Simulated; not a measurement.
## Run report: ZnAu, single-point calculation

The run: single-point calculation of ZnAu (2 atoms in the cell). Method and program: DFT PBEsol, scalar-relativistic, plane waves, PAW, no spin polarisation.

The structure derives from an entry of the Crystallography Open Database. It belongs to a series of runs on one base structure; here: volume 15.295 Å³/atom. Figures and captions count atoms from 1; the log counts them from 0 in places.

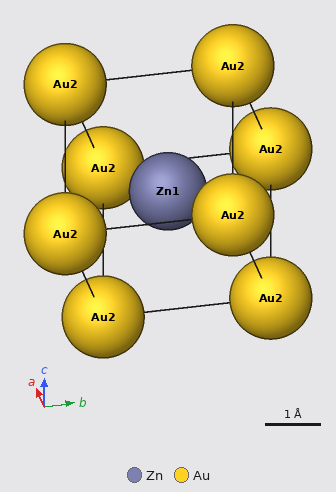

Fig. 1: The structure as given in the input (spheres-only view of the cell of the calculation, seen at an oblique angle; atoms are numbered from 1 in the order of the input). An atom can appear more than once, as a periodic image.

Input file:
```yaml
crystal:
  lattice:
    - [3.1274535763, 0.0, 0.0]
    - [0.0, 3.1274535763, 0.0]
    - [0.0, 0.0, 3.1274535763]
  atoms:
    - { symbol: Zn, position: [0.5, 0.5, 0.5] }
    - { symbol: Au, position: [0.0, 0.0, 0.0] }
basis:
  ecutwfc: 420
  ecutrho_ratio: 4
kpoints:
  mp_grid: { grid: [10, 10, 10] }
hamiltonian:
  xc: pbesol
scf:
  occupations: { method: gaussian, width: 0.05 }
output:
  forces: true
  stress: true
  eigenvalues: true
```

Hardware: 4 threads of Intel Xeon @ 2.50GHz (Skylake/Cascade Lake), 32 GiB of memory available, shared host.

Command:
```bash
dft run input.yaml --threads 4 --pin off --max-ram 7168MiB --backend cpu --events-out ev --progress --plain --runs-dir out
```

The program's output:
```
Engine: dft, x86_64-unknown-linux-gnu
Pseudopotentials: kind: paw
Pseudopotential: Zn, paw, valence charge 12, recommended cutoff 420 eV (normal), Zn.paw
Pseudopotential: Au, paw, valence charge 19, recommended cutoff 420 eV (normal), Au.paw
Functional definition: PBEsol
  exchange = pbesol_x
  correlation = pbesol_c
Crystal: 2 atoms, lattice volume = 30.590 Å³
Basis set: ecut = 420 eV, 619 PW (Γ), exchange–correlation on 48×48×48 points (8 copies of the dense FFT grid, shifted against one another)
Bands: 20, of which v1, the nominal top of the filled ones, is band 16 counted from 1 (15 counted from 0)
Symmetry: 48 space group operations
Space group: Pm-3m (ITA 221), of the structure as read, at distance tolerance 3.1e-5 Å
k-points: 56 of 1000
Non-local potential: Zn, projectors of the file, l = 0: 2, l = 1: 2, l = 2: 3, l = 3: 1
Non-local potential: Au, projectors of the file, l = 0: 3, l = 1: 2, l = 2: 2, l = 3: 1
PAW form: soft (Blöchl's): semilocal exchange-correlation on the pseudo side does not see the compensation charge
PAW frozen core: Zn, regenerated for the run's functional, and the local potential with it (the file was generated under x = pbe(κ = 0.804, μ = 0.2195149727645171), c = pbe(β = 0.06672455060314922))
PAW frozen core: Au, regenerated for the run's functional, and the local potential with it (the file was generated under x = pbe(κ = 0.804, μ = 0.2195149727645171), c = pbe(β = 0.06672455060314922))
PAW one-centre angular grid: Zn, 590 points (default); XC on 64 Gauss nodes
PAW one-centre angular grid: Au, 590 points (default); XC on 64 Gauss nodes
Initial density: superposition of atomic densities (neutral atoms: chi_scale 0, normalization atom), corrected by the library's trained network
Initial wavefunctions: pseudopotential atomic-orbital guess
Functional: x = pbesol(κ = 0.804, μ = 0.12345679012345678), c = pbesol(β = 0.046)
SCF iter   1: F=—  HF=-16288.456472 eV  |F-HF|=—  |Δ(HF+E_count)|=         —  Δρ=5.10e-3  dr2=4.99e-3  ethr=1.77e-3  ⟨swp⟩=5.4  Hψ=4736  notcnv=0
preconditioner: auto → none  [insulator: Δε(μ)=0.106 eV  Ē_g=12.828 eV  σ=0.050 eV  W_gap=0.61  n_scr=6 (ndim 8)  ℏωp=32.2 eV  f_vac=0.000  D(μ)=0.55/eV (n_scr^D=0)  ε∞_Penn≈7.3]
SCF iter   2: F=—  HF=-16288.456149 eV  |F-HF|=—  |Δ(HF+E_count)|=   3.23e-4  Δρ=1.83e-3  dr2=5.68e-4  ethr=1.61e-5  ⟨swp⟩=2.0  Hψ=2419  notcnv=0  defer=28
SCF iter   3: F=—  HF=-16288.455839 eV  |F-HF|=—  |Δ(HF+E_count)|=   3.09e-4  Δρ=8.60e-4  dr2=6.03e-5  ethr=1.83e-6  ⟨swp⟩=2.0  Hψ=1710  notcnv=0  defer=28
SCF iter   4: F=—  HF=-16288.455861 eV  |F-HF|=—  |Δ(HF+E_count)|=   2.21e-5  Δρ=3.53e-4  dr2=3.79e-5  ethr=1.95e-7  ⟨swp⟩=2.0  Hψ=1957  notcnv=0  defer=28
SCF iter   5: F=—  HF=-16288.455850 eV  |F-HF|=—  |Δ(HF+E_count)|=   1.18e-5  Δρ=3.94e-5  dr2=1.84e-7  ethr=1.22e-7  ⟨swp⟩=2.0  Hψ=1687  notcnv=0  defer=28
SCF iter   6: F=-16288.455850 eV  HF=-16288.455850 eV  |F-HF|=3.14e-9  |Δ(HF+E_count)|=   9.02e-8  Δρ=1.27e-5  dr2=2.21e-8  ethr=3.23e-10  ⟨swp⟩=5.8  Hψ=4640  notcnv=0
SCF 1 converged in 6 iterations: F = -16288.455850 eV  dr2 = 2.21e-8
  greatest PAW one-centre occupation: 1.001 electrons in one spin orbital (limit 2), on the Au atom at site 1 (counted from 0), in its partial waves of l = 0
SCF converged after 6 iterations
Free energy (F): -16288.455850 eV
Harris-Foulkes:  -16288.455850 eV  (|F-HF|=3.14e-9)
Internal energy: -16288.455152 eV  (E = F + TS)
E sigma→0 (E₀):  -16288.455501 eV
Entropy (-TS):   -0.000698 eV (-0.349 meV/atom)
Fermi energy:    17.337656 eV
--- Per-component energies (eV) ---
  E_band       = -160.964795
  E_kinetic    = 736.773824
  E_local      = -3213.482078  (includes V_loc(G=0)·N_el)
  E_nonlocal   = 690.378227
  E_hartree    = 1356.081541
  E_xc         = -363.557526
  E_vxc        = -328.857851  (∫ρ·V_xc dr)
  E_paw        = -11355.324225  (= ΣΔE_a)
  E_vpaw       = -757.941136  (= ΣTr[D̂ρ^β])
  E_aug_tail   = 0.000936  (compensation charges beyond the density's cutoff)
  E_ewald      = -4140.432684
  E_core_change = 1.106834  (= ΣΔE_core)
  E_smearing   = -0.000698  (= −TS)
  E_closure    = -0.000000  (closes the sum)
  Σ components = -16288.455850   (vs F -16288.455850, Δ=0.00e0)
--- Forces (eV/Å), atoms counted from 1 ---
  atom   1  Zn     0.00000000    -0.00000000     0.00000000
  atom   2  Au    -0.00000000     0.00000000    -0.00000000
  max |Σ_I F_I| component: 2.10e-29 eV/Å
--- Stress (GPa, compression-positive) ---
        0.014290       0.000000       0.000000
       -0.000000       0.014290       0.000000
        0.000000      -0.000000       0.014290
  P = ⅓ Tr σ = 0.0143 GPa (0.143 kbar)
--- Band table (eV; the first three rows and the last of 56) ---
  k-point 0: bands = ["-88.9870", "-40.3560", "-40.3560", "-40.3560", "6.4538", "9.1018", "9.1018", "9.8511", "9.8511", "9.8511", "11.8146", "11.8146", "13.5463", "13.5463", "13.5463", "22.2619", "22.2619", "22.2619", "26.3664", "29.4978"]
  k-point 1: bands = ["-88.9869", "-40.3603", "-40.3557", "-40.3557", "6.6343", "9.1439", "9.1577", "9.8493", "9.8493", "9.8670", "11.7823", "11.8624", "13.4061", "13.4061", "13.5301", "20.9940", "22.6045", "22.6045", "27.0862", "29.2986"]
  k-point 2: bands = ["-88.9866", "-40.3714", "-40.3549", "-40.3549", "7.1592", "9.2605", "9.3017", "9.8461", "9.8461", "9.9094", "11.6912", "11.9847", "13.0664", "13.0664", "13.4869", "18.8370", "23.5518", "23.5518", "27.6495", "28.8081"]
  k-point 55: bands = ["-88.9838", "-40.3925", "-40.3925", "-40.3925", "9.5695", "9.5695", "9.5695", "10.2169", "10.2169", "10.7260", "10.7260", "10.7260", "14.1955", "14.1955", "18.7183", "20.9516", "21.0361", "21.0361", "21.0361", "23.2745"]
```

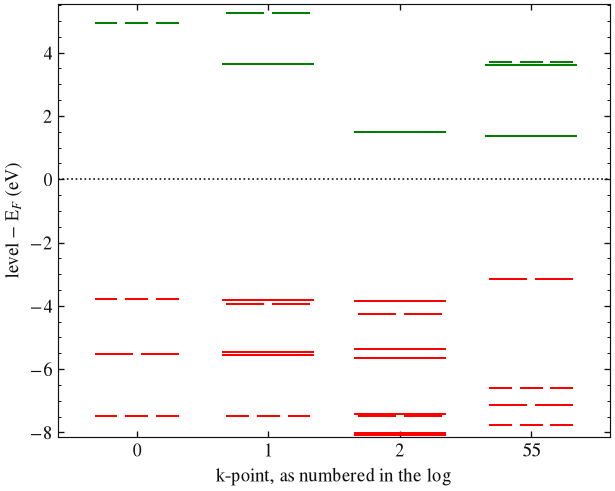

Fig. 2: Kohn–Sham levels near the Fermi level (dotted) at the few k-points that the log prints; levels within 0.02 eV of each other stand side by side. The system is metallic on the full mesh.

Key numbers:

| quantity | value |
| --- | --- |
| outcome | converged |
| space group (tolerance 0.01 Å) | Pm-3m (221) |
| electrons treated | 31 |
| free energy | −16288.4558 eV |
| Fermi energy | 17.338 eV |
| gap on the k-point mesh | none (metallic) |
| pressure | 0.01 GPa |
| largest force (length of the vector) | under 0.001 eV/Å |
| wall time | 0.86 s (CPU time 2.3 s) |
| peak memory | 0.38 GiB |

Spin–orbit coupling is left out, which matters for Au.
